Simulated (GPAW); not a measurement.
# N K-edge XANES of HfBrN (R-3m), part 2 of 3

What does one-electron theory with a core hole give for the N K edge of HfBrN (R-3m)?

GPAW 26.7.0; X-ray absorption from dipole matrix elements to empty bands, plane-wave PAW LDA.

So far. Step 2 (The field without a hole): The mesh shows a gap of 1.86 eV, so the hole is first treated in a charged cell, without the excited electron. Step 3 (Spectrum without a core hole, ): The time allowed ran out, so this step gives no result.

## Step 5: Spectrum with FCH, N atom 5

The holes are 7.2 Å apart. In GPAW the data set carries the hole's charge, so charge=0 means a charged cell and charge=-1 a neutral one. The excited electron is left out and a uniform background balances the charge. After the field has converged, empty bands are computed with the density fixed and the dipole matrix elements are summed.

The absorber has 3 Hf at 2.12 Å and 1 Hf at 2.14 Å (distorted tetrahedral, site symmetry 3m).

xas.py

```python
import numpy as np
from ase import Atoms
from ase.parallel import parprint, paropen
from gpaw import GPAW, PW, FermiDirac, Mixer, MixerDif, setup_paths
from gpaw.test import gen
setup_paths.insert(0, '.')
gen('N', name='fch1s', xcname='LDA', corehole=(1, 0, 1), write_xml=True)
from gpaw.mpi import world
world.barrier()

atoms = Atoms('Hf8Br8N8',
    cell=[[-3.60451009, 6.24319461, 0],
     [-3.60451009, -6.24319461, 0],
     [3.60451009, -2.08106487, 10.06582497]],
    scaled_positions=[[0.58153824, 0.79076912, 0.37230736],
     [0.58153824, 0.29076912, 0.37230736],
     [0.08153824, 0.29076912, 0.37230736],
     [0.08153824, 0.79076912, 0.37230736],
     [0.41846176, 0.20923088, 0.62769264],
     [0.41846176, 0.70923088, 0.62769264],
     [0.91846176, 0.70923088, 0.62769264],
     [0.91846176, 0.20923088, 0.62769264],
     [0.21599704, 0.60799852, 0.82399556],
     [0.21599704, 0.10799852, 0.82399556],
     [0.71599704, 0.10799852, 0.82399556],
     [0.71599704, 0.60799852, 0.82399556],
     [0.78400296, 0.39200148, 0.17600444],
     [0.78400296, 0.89200148, 0.17600444],
     [0.28400296, 0.89200148, 0.17600444],
     [0.28400296, 0.39200148, 0.17600444],
     [0.72353648, 0.86176824, 0.58530472],
     [0.72353648, 0.36176824, 0.58530472],
     [0.22353648, 0.36176824, 0.58530472],
     [0.22353648, 0.86176824, 0.58530472],
     [0.27646352, 0.13823176, 0.41469528],
     [0.27646352, 0.63823176, 0.41469528],
     [0.77646352, 0.63823176, 0.41469528],
     [0.77646352, 0.13823176, 0.41469528]],
    pbc=True)
atoms.calc = calc = GPAW(legacy_gpaw=True, mode=PW(500, force_complex_dtype=True), xc='LDA', setups={16: 'fch1s'},
    kpts={'size': (2, 2, 2), 'gamma': True}, occupations=FermiDirac(0.02),
    charge=0, mixer=Mixer(0.1, 5, 50), maxiter=150,
    convergence={'density': 0.0001, 'eigenstates': 1e-6}, txt='scf.txt')
energy = atoms.get_potential_energy() + calc.get_reference_energy()
ef = calc.get_fermi_level()
out = dict(energy=energy, fermi=ef, forces=atoms.get_forces().tolist())
parprint(f'all-electron energy {energy:.4f} eV, Fermi level {ef:.4f} eV')
ev = np.array([[calc.get_eigenvalues(k, s) for k in range(len(calc.get_ibz_k_points()))] for s in range(calc.get_number_of_spins())])
out['homo'], out['lumo'], out['counts'] = ev[ev < ef].max(), ev[ev > ef].min(), sorted(set((ev < ef).sum((0, 2)).tolist()))
out['filled'] = (ev[:, 0] < ef).sum(1).tolist()

from ase.units import Ha
from gpaw.xas import dipole_matrix_elements
nb = int(calc.get_number_of_electrons() / 2) + 311
top, nb = nb, nb + 8 + nb // 12
nscf = calc.fixed_density(kpts={'size': (3, 3, 3), 'gamma': True}, nbands=nb,
    convergence={'bands': top, 'eigenstates': 5e-3}, maxiter=60, txt='nscf.txt')
cell = atoms.cell.array
ops = [cell.T @ U.T @ np.linalg.inv(cell.T) for U in nscf.wfs.kd.symmetry.op_scc]
filled = [96]  # bands filled in the ground state, by spin
E = np.arange(-6, 34, 0.1)
fwhm = np.interp(E, [4, 25], [0.9, 3.5])
Y, X, zero, highest = 0, 0, 1e9, 1e9
for spin in range(nscf.get_number_of_spins()):
    wfs = nscf.wfs
    mine = wfs.bd.get_slice()  # this rank's bands
    A = dipole_matrix_elements(wfs.setups[16])
    eps = np.zeros((wfs.kd.nibzkpts, nb))
    d = np.zeros((3, A.shape[1], wfs.kd.nibzkpts, nb), complex)
    for kpt in wfs.kpt_u:
        if kpt.s == spin and 16 in kpt.P_ani:
            eps[kpt.k, mine] = kpt.eps_n * Ha
            d[:, :, kpt.k, mine] = (kpt.weight * wfs.nspins / 2) ** 0.5 * np.inner(A, kpt.P_ani[16])
    world.sum(eps)
    world.sum(d)
    T = np.einsum('amkn,bmkn->abkn', d, d.conj()).real
    T = sum(np.einsum('ai,ijkn,bj->abkn', R, T, R) for R in ops) / len(ops)
    empty = np.ones_like(eps, bool) & (np.arange(nb) >= filled[spin])
    zero, highest = min(zero, eps[empty].min()), min(highest, eps[:, top - 1].min())
    lines = [(eps, T, empty)] if spin == 0 else lines + [(eps, T, empty)]
for eps, T, empty in lines:
    f = np.einsum('aakn->akn', T).reshape(3, -1)
    x = eps.ravel() - zero
    w = np.interp(x, E, fwhm) / 2.35482
    g = np.exp(-0.5 * ((E[:, None] - x) / w) ** 2) / (w * (2 * np.pi) ** 0.5)
    Y = Y + (f * empty.ravel()) @ g.T
    X = X + (f * ~empty.ravel()) @ g.T
out.update(E=E.round(2).tolist(), xas=Y.tolist(), xes=X.tolist(), zero=zero, valid=highest - zero, nk=len(eps), nb=nb)
for i in range(0, len(E), 10):
    parprint(f'{E[i]:7.2f}', *(f'{v:10.3e}' for v in Y[:, i]))
import json
with paropen('out.json', 'w') as f:
    json.dump(out, f)
```

Run with:

```console
$ OMP_NUM_THREADS=1 mpirun -n 4 gpaw python xas.py
```

Numbers of over 12 decimals in the logs are rounded to 6 here.

The program printed:

```text
Input parameters:
  convergence: {density: 0.0001,
                eigenstates: 1e-06}
  kpts: {gamma: True,
         size: (2, 2, 2)}
  maxiter: 150
  mixer: {backend: pulay,
          beta: 0.1,
          method: separate,
          nmaxold: 5,
          weight: 50}
  mode: {ecut: 500.0,
         force_complex_dtype: True,
         name: pw}
  occupations: {fixmagmom: False,
                name: fermi-dirac,
                width: 0.02}
  setups: {16: fch1s}

Initialize ...

[... PAW data sets ...]

Reference energy: -3854981.238314  # eV

Spin-paired calculation

[... convergence settings ...]
Symmetries present (total): 2
  [... symmetry matrices ...]

8 k-points: 2 x 2 x 2 Monkhorst-Pack grid + [1/4,1/4,1/4]
6 k-points in the irreducible part of the Brillouin zone
       k-points in crystal coordinates                weights
   0:     0.00000000    0.00000000    0.00000000          1/8
   1:     0.00000000    0.00000000    0.50000000          1/8
   2:     0.50000000    0.00000000    0.00000000          2/8
   3:     0.50000000    0.00000000    0.50000000          2/8
   4:     0.50000000    0.50000000    0.00000000          1/8
   5:     0.50000000    0.50000000    0.50000000          1/8

Wave functions: Plane wave expansion
  Cutoff energy: 500.000 eV
  Number of coefficients (min, max): 11467, 11530
  Pulay-stress correction: 0.000000 eV/Ang^3 (de/decut=0.000000)
  Using FFTW library
  Wavefunction extrapolation:
    Improved wavefunction reuse through dual PAW basis

Occupation numbers: Fermi-Dirac:
  width: 0.0200  # eV

Eigensolver
   Davidson(niter=2)

Densities:
  Coarse grid: 60*60*60 grid
  Fine grid: 120*120*120 grid
  Total Charge: 1.000000

Density mixing:
  Method: separate
  Backend: pulay
  Linear mixing parameter: 0.1
  old densities: 5
  Width of damping distribution: 1.1
  Damping of long wavelength oscillations: 50

[... Hamiltonian set-up ...]
Number of atoms: 24
Number of atomic orbitals: 168
Number of bands in calculation: 120
Number of valence electrons: 192
Bands to converge: occupied

... initialized

Initializing position-dependent things.

Density initialized from atomic densities
Creating initial wave functions:
  120 bands from LCAO basis set

                          Br

                   Br Hf    Br

               Hf   NBr Hf
                      N
              N   Hf   N
               N    Hf  N
                N
              Hf BN    Hf

          Br    Hf Br

            Br

Atomic positions and initial magnetic moments

Positions:
   0 Hf    -3.604510   -2.081065    3.747581    ( 0.0000,  0.0000,  0.0000)
   1 Hf    -1.802255    1.040532    3.747581    ( 0.0000,  0.0000,  0.0000)
   2 Hf    -0.000000   -2.081065    3.747581    ( 0.0000,  0.0000,  0.0000)
   3 Hf    -1.802255   -5.202662    3.747581    ( 0.0000,  0.0000,  0.0000)
   4 Hf     0.000000    0.000000    6.318244    ( 0.0000,  0.0000,  0.0000)
   5 Hf    -1.802255   -3.121597    6.318244    ( 0.0000,  0.0000,  0.0000)
   6 Hf    -3.604510    0.000000    6.318244    ( 0.0000,  0.0000,  0.0000)
[...]
21 N     -1.802255   -3.121597    4.174250    ( 0.0000,  0.0000,  0.0000)
  22 N     -3.604510   -0.000000    4.174250    ( 0.0000,  0.0000,  0.0000)
  23 N     -1.802255    3.121597    4.174250    ( 0.0000,  0.0000,  0.0000)

Unit cell:
           periodic     x           y           z      points  spacing
  1. axis:    yes   -3.604510    6.243195    0.000000    60     0.0962
  2. axis:    yes   -3.604510   -6.243195    0.000000    60     0.1019
  3. axis:    yes    3.604510   -2.081065   10.065825    60     0.1678

  Lengths:   7.209020   7.209020  10.892390
  Angles:   90.000000 109.324628 120.000000

Effective grid spacing dv^(1/3) = 0.1280

iter:   1  -263.231590
iter:   2  -233.220699   -0.13  -0.86
iter:   3  -222.524373   -0.22  -1.02
iter:   4  -217.763542   -0.19  -1.16
iter:   5  -217.587026   -1.30  -1.43
iter:   6  -217.724960   -1.59  -1.56
iter:   7  -217.491336   -1.28  -1.82
iter:   8  -217.315191   -2.19  -2.15
iter:   9  -217.301460   -3.36  -2.36
iter:  10  -217.299032c  -2.79  -2.53
iter:  11  -217.293529c  -4.01  -2.79
iter:  12  -217.294078c  -3.27  -2.99
iter:  13  -217.292597c  -4.66  -3.10
iter:  14  -217.292509c  -4.80  -3.34
iter:  15  -217.292454c  -5.40  -3.42
iter:  16  -217.292442c  -6.42c -3.60
iter:  17  -217.292448c  -6.34c -3.74
iter:  18  -217.292455c  -6.52c -3.99
iter:  19  -217.292462c  -5.57  -4.16c
iter:  20  -217.292450c  -6.84c -4.19c

Converged after 20 iterations.

Dipole moment: (-0.136410, 0.170764, 0.292129) |e|*Ang

Energy contributions relative to reference atoms: (reference = -3854981.238314)

Kinetic:        +86.022993
Potential:     -122.796079
External:        +0.000000
XC:            -177.206305
Entropy (-ST):   -0.000000
Local:           -3.313059
SIC:             +0.000000
--------------------------
Free energy:   -217.292450
Extrapolated:  -217.292450

Showing only first 2 kpts
 Kpt  Band  Eigenvalues  Occupancy
  0    94      4.87581    2.00000
  0    95      5.16015    2.00000
  0    96      7.96433    0.00000
  0    97      7.96434    0.00000

  1    94      4.89744    2.00000
  1    95      4.89744    2.00000
  1    96      7.93818    0.00000
[...]
Fermi level: 5.79245

Gap: 2.088 eV
Transition (v -> c):
  (s=0, k=0, n=95, [0.00, 0.00, 0.00]) -> (s=0, k=2, n=96, [0.50, 0.00, 0.00])
Direct/indirect transitions are different
Direct gap: 2.414 eV
Transition at: (s=0, k=2, n=95, [0.50, 0.00, 0.00])

Forces in eV/Ang:
  0 Hf    0.00000   -0.00001   -1.87096
  1 Hf    0.19157   -0.11060   -0.41614
  2 Hf    0.00000    0.22121   -0.41614
  3 Hf   -0.19157   -0.11060   -0.41614
  4 Hf    0.00000   -0.00000    0.03819
  5 Hf    1.15505   -0.66687    0.24282
  6 Hf    0.00000    1.33373    0.24283
[...]
21 N    -0.65237    0.37664    0.63699
 22 N     0.00000   -0.75330    0.63699
 23 N     0.65237    0.37664    0.63699
Scalar-relativistic atomic LDA calculation for N (Nitrogen, Z=7)
Core hole in 1s state (1s occupation: 1.0)
300 radial gridpoints.
|------------------------------------------------|
|------------------------------------------------|
[... the atom generator's iteration count ...]

Energy contributions:
-------------------------
Kinetic:      +38.530757
XC:            -4.452581
Potential:    -72.816894
-------------------------
Total:        -38.738717

state      eigenvalue         ekin         rmax
-----------------------------------------------
1s^1.0 :   -16.643762    23.347388        0.145
2s^2.0 :    -1.332146     3.154276        0.915
2p^3.0 :    -0.925852     2.958273        0.782
-----------------------------------------------
(units: Bohr and Hartree)

Generating PAW setup
Kinetic energy of the core from tauc = 23.362075
Cutoffs:
rc(s)=1.140
rc(p)=1.000
rc(d)=1.090
rc(vbar)=1.120
rc(comp)=1.090
rc(nct)=1.140

Kinetic energy of the core states: 23.347388
Charge: 1.0
Core electrons: 1.0
Valence electrons: 5.0
Pseudo-core charge: 0.003881
Shape function alpha=8.417
Pseudo-electron charge 4.904142
state    eigenvalue         norm
--------------------------------
2s(2) :    -1.332146     1.098259
*s    :    -0.332146
2p(3) :    -0.925852     0.901248
*p    :     0.074148
*d    :     0.000000
--------------------------------

Diagonalizing with gridspacing h=0.050

state   all-electron     PAW
-------------------------------
2s:      -1.332146    -1.333594
2p:      -0.925852    -0.929974
*d:                   -0.063788
*f:                   -0.013854
-------------------------------
<dir> UserWarning: Initial realspace grid (40,40,60) inconsistent with symmetries.
  warnings.warn(
<dir> UserWarning: Initial realspace grid (40,40,60) inconsistent with symmetries.
  warnings.warn(
<dir> UserWarning: Using symmetrized grid: (60,60,60).

  warnings.warn('Using symmetrized grid: ({},{},{}).\n'.format(*N_c))
<dir> UserWarning: Using symmetrized grid: (60,60,60).

  warnings.warn('Using symmetrized grid: ({},{},{}).\n'.format(*N_c))
<dir> UserWarning: Initial realspace grid (40,40,60) inconsistent with symmetries.
  warnings.warn(
<dir> UserWarning: Using symmetrized grid: (60,60,60).

  warnings.warn('Using symmetrized grid: ({},{},{}).\n'.format(*N_c))
<dir> UserWarning: Initial realspace grid (40,40,60) inconsistent with symmetries.
  warnings.warn(
<dir> UserWarning: Using symmetrized grid: (60,60,60).

  warnings.warn('Using symmetrized grid: ({},{},{}).\n'.format(*N_c))
all-electron energy -3855198.5308 eV, Fermi level 5.7924 eV
[...]
31.00  6.058e-05  6.058e-05  6.589e-05
  32.00  6.552e-05  6.552e-05  7.145e-05
  33.00  7.194e-05  7.194e-05  7.529e-05
```

The job ended after 15 min (4 MPI ranks of Arm Neoverse V1, shared host; peak memory 0.96 GiB; 59 min of CPU time).

The N K spectrum, N atom 5, full core hole (charged cell) (energy from the lowest empty level; intensity scaled to a mean of 1 over the first 20 eV; polarised curves are means over the symmetry-equivalent atoms):

```tsv
E (eV)	isotropic	ε ⊥ c	ε ∥ c
-2.0	0.00	0.00	0.00
-0.5	0.03	0.05	0.00
1.0	0.74	0.81	0.60
2.5	1.02	1.10	0.87
4.0	2.42	2.30	2.65
5.5	1.43	1.64	1.01
7.0	0.90	0.89	0.92
8.5	0.74	0.73	0.77
10.0	0.90	0.85	0.99
11.5	0.96	1.03	0.82
13.0	1.19	1.16	1.27
14.5	0.97	0.91	1.08
16.0	0.69	0.72	0.62
17.5	0.53	0.58	0.44
19.0	0.56	0.59	0.50
20.5	0.66	0.67	0.65
22.0	0.70	0.71	0.69
23.5	0.61	0.61	0.60
25.0	0.54	0.52	0.58
26.5	0.53	0.49	0.61
28.0	0.50	0.45	0.60
29.5	0.48	0.45	0.53
31.0	0.50	0.49	0.53
```

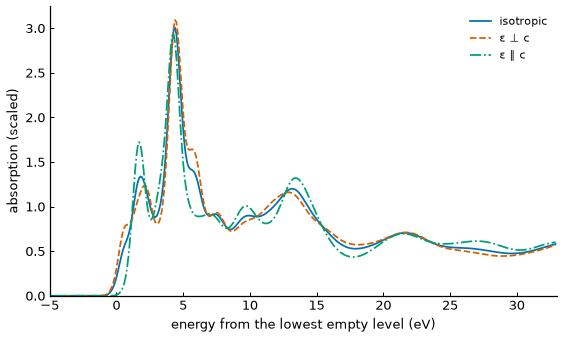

The N K edge, N atom 5, full core hole (charged cell): main maxima at 1.8, 4.4 and 13.2 eV.

Main maxima below 24 eV (height): 1.8 eV (1.34), 4.4 eV (3.01), 13.2 eV (1.20) and 21.6 eV (0.71). A K edge sees empty p states; the first features are N p mixed into the empty d states of the Hf neighbours, and the broad ones above probably into the cations' higher empty bands.

The hole costs E(hole) − E(ground) = 394.15 eV, and the lowest empty level of the hole cell on the spectrum's mesh lies at 6.83 eV, which puts the zero at 400.98 eV. One term is added: -7.76 eV, since the hole is spin-paired here and a spin-polarised one costs that much less in the free atom (computed apart). The photon energy is then 393.22 eV. The functional and the charged cell's background leave an error in such absolute values: in the free atom LDA prices this hole 3.5 eV below PBE (computed apart), and PBE is itself good to a few eV.

## Step 6: Excitation energy, N atom 5

With the excited electron kept in the cell the system stays neutral, and the energy difference is an excitation energy by itself. In a small cell that electron takes up a good share of the lowest empty band, or all of one, which shifts the value from the true onset.

Changed against the first core-hole run: core hole to XCH, with the smearing that suits a partly filled band.

scf.py

```python
import numpy as np
from ase import Atoms
from ase.parallel import parprint, paropen
from gpaw import GPAW, PW, FermiDirac, Mixer, MixerDif, setup_paths
from gpaw.test import gen
setup_paths.insert(0, '.')
gen('N', name='fch1s', xcname='LDA', corehole=(1, 0, 1), write_xml=True)
from gpaw.mpi import world
world.barrier()

atoms = Atoms('Hf8Br8N8',
    cell=[[-3.60451009, 6.24319461, 0],
     [-3.60451009, -6.24319461, 0],
     [3.60451009, -2.08106487, 10.06582497]],
    scaled_positions=[[0.58153824, 0.79076912, 0.37230736],
     [0.58153824, 0.29076912, 0.37230736],
     [0.08153824, 0.29076912, 0.37230736],
     [0.08153824, 0.79076912, 0.37230736],
     [0.41846176, 0.20923088, 0.62769264],
     [0.41846176, 0.70923088, 0.62769264],
     [0.91846176, 0.70923088, 0.62769264],
     [0.91846176, 0.20923088, 0.62769264],
     [0.21599704, 0.60799852, 0.82399556],
     [0.21599704, 0.10799852, 0.82399556],
     [0.71599704, 0.10799852, 0.82399556],
     [0.71599704, 0.60799852, 0.82399556],
     [0.78400296, 0.39200148, 0.17600444],
     [0.78400296, 0.89200148, 0.17600444],
     [0.28400296, 0.89200148, 0.17600444],
     [0.28400296, 0.39200148, 0.17600444],
     [0.72353648, 0.86176824, 0.58530472],
     [0.72353648, 0.36176824, 0.58530472],
     [0.22353648, 0.36176824, 0.58530472],
     [0.22353648, 0.86176824, 0.58530472],
     [0.27646352, 0.13823176, 0.41469528],
     [0.27646352, 0.63823176, 0.41469528],
     [0.77646352, 0.63823176, 0.41469528],
     [0.77646352, 0.13823176, 0.41469528]],
    pbc=True)
atoms.calc = calc = GPAW(legacy_gpaw=True, mode=PW(500, force_complex_dtype=True), xc='LDA', setups={16: 'fch1s'},
    kpts={'size': (2, 2, 2), 'gamma': True}, occupations=FermiDirac(0.04),
    charge=-1, mixer=Mixer(0.1, 5, 50), maxiter=150,
    convergence={'density': 0.0001, 'eigenstates': 1e-6}, txt='scf.txt')
energy = atoms.get_potential_energy() + calc.get_reference_energy()
ef = calc.get_fermi_level()
out = dict(energy=energy, fermi=ef, forces=atoms.get_forces().tolist())
parprint(f'all-electron energy {energy:.4f} eV, Fermi level {ef:.4f} eV')
ev = np.array([[calc.get_eigenvalues(k, s) for k in range(len(calc.get_ibz_k_points()))] for s in range(calc.get_number_of_spins())])
out['homo'], out['lumo'], out['counts'] = ev[ev < ef].max(), ev[ev > ef].min(), sorted(set((ev < ef).sum((0, 2)).tolist()))
out['filled'] = (ev[:, 0] < ef).sum(1).tolist()
import json
with paropen('out.json', 'w') as f:
    json.dump(out, f)
```

Run with:

```console
$ OMP_NUM_THREADS=1 mpirun -n 4 gpaw python scf.py
```

The program printed:

```text
Input parameters:
  charge: -1
  convergence: {density: 0.0001,
                eigenstates: 1e-06}
  kpts: {gamma: True,
         size: (2, 2, 2)}
  maxiter: 150
  mixer: {backend: pulay,
          beta: 0.1,
          method: separate,
          nmaxold: 5,
          weight: 50}
  mode: {ecut: 500.0,
         force_complex_dtype: True,
         name: pw}
  occupations: {fixmagmom: False,
[...]
warnings.warn('Using symmetrized grid: ({},{},{}).\n'.format(*N_c))
<dir> UserWarning: Using symmetrized grid: (60,60,60).

  warnings.warn('Using symmetrized grid: ({},{},{}).\n'.format(*N_c))
<dir> UserWarning: Initial realspace grid (40,40,60) inconsistent with symmetries.
  warnings.warn(
<dir> UserWarning: Using symmetrized grid: (60,60,60).

  warnings.warn('Using symmetrized grid: ({},{},{}).\n'.format(*N_c))
all-electron energy -3855191.1580 eV, Fermi level 7.5387 eV
[key lines of the parts left out:]
Converged after 18 iterations.
Dipole moment: (-0.149254, 0.152354, 0.203449) |e|*Ang
Free energy:   -209.943055
Fermi level: 7.53867
```

The job ended after 2.7 min (4 MPI ranks; peak memory 0.51 GiB).

The total-energy difference is 401.52 eV. With the free-atom term of -7.76 eV for this edge, the photon energy is 393.76 eV.

(Part 2 of 3 ends here.)

[Banner, clock and machine lines of the logs are left out without a mark of their own.]

[Logs are printed without paths, hosts, clocks, repeated set-up lines and the standing remarks that a program may print on its own settings, such as how far it seeks lower states.]

[Hosts, paths, dates, database ids (printed as entryN), source tags and the programs' standing remarks are cut or masked in the printed files.]

[Lists of maxima count a maximum above −3 eV only where it reaches 4 % of the highest in the window and stands out from its surroundings by 2 % of it (1.5 % where it reaches 55 %); shoulders and weaker maxima are passed over, and of the rest the first, up to two pre-edge ones and the few strongest are named.]
